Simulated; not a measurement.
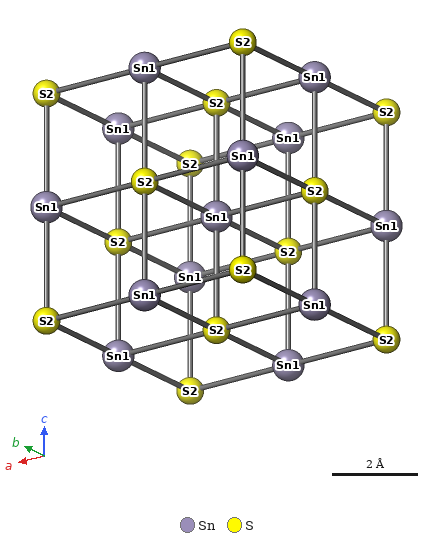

Fig. 1: The structure (ball-and-stick view of the cell 4 times as large as that of the calculation, set on its symmetry axes, seen at an oblique angle; atoms are numbered from 1 in the order of the input).

**Single-point calculation, with input and output: SnS**

SnS (Fm-3m, 2 atoms in the cell), computed with DFT PBEsol, scalar-relativistic, plane waves, PAW, no spin polarisation.

The structure derives from an entry of the Crystallography Open Database. It belongs to a series of runs on one base structure; here: volume 23.691 Å³/atom. Figures and captions count atoms from 1; the log counts them from 0 in places.

**Input file**
```yaml
crystal:
  lattice:
    - [0.0, 2.8720523871, 2.8720523871]
    - [2.8720523871, 0.0, 2.8720523871]
    - [2.8720523871, 2.8720523871, 0.0]
  atoms:
    - { symbol: Sn, position: [0.5, 0.5, 0.5] }
    - { symbol: S, position: [0.0, 0.0, 0.0] }
basis:
  ecutwfc: 420
  ecutrho_ratio: 4
kpoints:
  mp_grid: { grid: [10, 10, 10] }
hamiltonian:
  xc: pbesol
scf:
  occupations: { method: gaussian, width: 0.05 }
output:
  forces: true
  stress: true
  eigenvalues: true
```

Hardware: 8 threads of Arm Neoverse V2, 24 GiB of memory available, shared host.

Command:
```bash
dft run input.yaml --threads 8 --pin off --max-ram 15360MiB --backend cpu --events-out ev --progress --plain --runs-dir out
```

**The program's output**
```
Engine: dft, aarch64-unknown-linux-gnu
Pseudopotentials: kind: paw
Pseudopotential: Sn, paw, valence charge 14, recommended cutoff 420 eV (normal), Sn.paw
Pseudopotential: S, paw, valence charge 6, recommended cutoff 420 eV (normal), S.paw
Functional definition: PBEsol
  exchange = pbesol_x
  correlation = pbesol_c
Crystal: 2 atoms, lattice volume = 47.381 Å³
Basis set: ecut = 420 eV, 941 PW (Γ), exchange–correlation on 60×60×60 points (8 copies of the dense FFT grid, shifted against one another)
Bands: 14, of which v1, the nominal top of the filled ones, is band 10 counted from 1 (9 counted from 0)
Symmetry: 48 space group operations
Space group: Fm-3m (ITA 225), of the structure as read, at distance tolerance 3.6e-5 Å
k-points: 47 of 1000
Non-local potential: Sn, projectors of the file, l = 0: 2, l = 1: 2, l = 2: 2, l = 3: 2
Non-local potential: S, projectors of the file, l = 0: 2, l = 1: 2, l = 2: 2
PAW form: soft (Blöchl's): semilocal exchange-correlation on the pseudo side does not see the compensation charge
PAW frozen core: Sn, regenerated for the run's functional, and the local potential with it (the file was generated under x = pbe(κ = 0.804, μ = 0.2195149727645171), c = pbe(β = 0.06672455060314922))
PAW frozen core: S, regenerated for the run's functional, and the local potential with it (the file was generated under x = pbe(κ = 0.804, μ = 0.2195149727645171), c = pbe(β = 0.06672455060314922))
PAW one-centre angular grid: Sn, 590 points (default); XC on 64 Gauss nodes
PAW one-centre angular grid: S, 110 points (default); XC on 64 Gauss nodes
Initial density: superposition of atomic densities (neutral atoms: chi_scale 0, normalization atom), corrected by the library's trained network
Initial wavefunctions: pseudopotential atomic-orbital guess
Functional: x = pbesol(κ = 0.804, μ = 0.12345679012345678), c = pbesol(β = 0.046)
SCF iter   1: F=—  HF=-6835.567169 eV  |F-HF|=—  |Δ(HF+E_count)|=         —  Δρ=4.79e-3  dr2=1.85e-2  ethr=1.77e-3  ⟨swp⟩=5.9  Hψ=3803  notcnv=0
preconditioner: auto → none  [insulator: Δε(μ)=0.479 eV  Ē_g=17.548 eV  σ=0.050 eV  W_gap=1.00  n_scr=14 (ndim 8)  ℏωp=24.1 eV  f_vac=0.000  D(μ)=0.00/eV (n_scr^D=0)  ε∞_Penn≈2.9]
SCF iter   2: F=—  HF=-6835.560736 eV  |F-HF|=—  |Δ(HF+E_count)|=   6.43e-3  Δρ=1.93e-3  dr2=3.29e-3  ethr=9.26e-5  ⟨swp⟩=2.2  Hψ=1278  notcnv=0
SCF iter   3: F=—  HF=-6835.559839 eV  |F-HF|=—  |Δ(HF+E_count)|=   8.97e-4  Δρ=2.99e-4  dr2=5.31e-5  ethr=1.64e-5  ⟨swp⟩=2.1  Hψ=825  notcnv=0
SCF iter   4: F=—  HF=-6835.559838 eV  |F-HF|=—  |Δ(HF+E_count)|=   5.19e-7  Δρ=5.89e-5  dr2=1.91e-6  ethr=2.66e-7  ⟨swp⟩=2.7  Hψ=1099  notcnv=0
SCF iter   5: F=—  HF=-6835.559837 eV  |F-HF|=—  |Δ(HF+E_count)|=   1.03e-6  Δρ=2.48e-5  dr2=2.96e-7  ethr=9.57e-9  ⟨swp⟩=2.0  Hψ=1128  notcnv=0
SCF iter   6: F=-6835.559837 eV  HF=-6835.559837 eV  |F-HF|=6.19e-9  |Δ(HF+E_count)|=   1.69e-7  Δρ=4.09e-6  dr2=6.70e-9  ethr=5.00e-10  ⟨swp⟩=6.4  Hψ=3213  notcnv=0
SCF 1 converged in 6 iterations: F = -6835.559837 eV  dr2 = 6.70e-9
  greatest PAW one-centre occupation: 0.993 electrons in one spin orbital (limit 2), on the Sn atom at site 0 (counted from 0), in its partial waves of l = 2
SCF converged after 6 iterations
Free energy (F): -6835.559837 eV
Harris-Foulkes:  -6835.559837 eV  (|F-HF|=6.19e-9)
Internal energy: -6835.559837 eV  (E = F + TS)
E sigma→0 (E₀):  -6835.559837 eV
Fermi energy:    9.108408 eV
--- Per-component energies (eV) ---
  E_band       = -95.250154
  E_kinetic    = 291.732727
  E_local      = -1035.579760  (includes V_loc(G=0)·N_el)
  E_nonlocal   = -2.306131
  E_hartree    = 594.558382
  E_xc         = -476.375858
  E_vxc        = -185.150697  (∫ρ·V_xc dr)
  E_paw        = -4645.207964  (= ΣΔE_a)
  E_vpaw       = -353.059370  (= ΣTr[D̂ρ^β])
  E_aug_tail   = 0.000001  (compensation charges beyond the density's cutoff)
  E_ewald      = -1562.728024
  E_core_change = 0.346789  (= ΣΔE_core)
  E_smearing   = -0.000000  (= −TS)
  E_closure    = -0.000000  (closes the sum)
  Σ components = -6835.559837   (vs F -6835.559837, Δ=0.00e0)
--- Forces (eV/Å), atoms counted from 1 ---
  atom   1  Sn     0.00000000     0.00000000     0.00000000
  atom   2  S     -0.00000000     0.00000000    -0.00000000
  max |Σ_I F_I| component: 8.61e-30 eV/Å
--- Stress (GPa, compression-positive) ---
       -0.010080       0.000000      -0.000000
        0.000000      -0.010080       0.000000
        0.000000      -0.000000      -0.010080
  P = ⅓ Tr σ = -0.0101 GPa (-0.101 kbar)
--- Band table (eV; the first three rows and the last of 47) ---
  k-point 0: bands = ["-12.5936", "-12.5936", "-12.5936", "-12.5885", "-12.5885", "-5.2758", "4.2068", "6.2716", "6.2716", "6.2716", "13.8690", "13.8690", "13.8690", "14.7566"]
  k-point 1: bands = ["-12.5932", "-12.5926", "-12.5926", "-12.5886", "-12.5886", "-5.1895", "3.6430", "6.2835", "6.2835", "6.7498", "13.0067", "13.1865", "13.1865", "14.9413"]
  k-point 2: bands = ["-12.5944", "-12.5944", "-12.5923", "-12.5843", "-12.5843", "-4.9439", "2.6083", "6.3222", "6.3222", "7.5285", "11.7894", "12.1061", "12.1061", "15.0804"]
  k-point 46: bands = ["-12.6224", "-12.5912", "-12.5847", "-12.5781", "-12.5631", "-3.6601", "1.9425", "3.3892", "3.9751", "7.4887", "11.1576", "12.9332", "13.7583", "15.8740"]
```

**Summary**

| quantity | value |
| --- | --- |
| outcome | converged |
| space group (tolerance 0.01 Å) | Fm-3m (225) |
| electrons treated | 20 |
| free energy | −6835.5598 eV |
| Fermi energy | 9.108 eV |
| gap on the k-point mesh | 0.50 eV |
| pressure | −0.01 GPa |
| largest force (length of the vector) | under 0.001 eV/Å |
| peak memory | 0.35 GiB |

Run time: the PBEsol single point behind this (2 atoms in its input) needed 0.41 s of wall time on 8 threads of Arm Neoverse V2. The machine was shared, and the program was a development build.
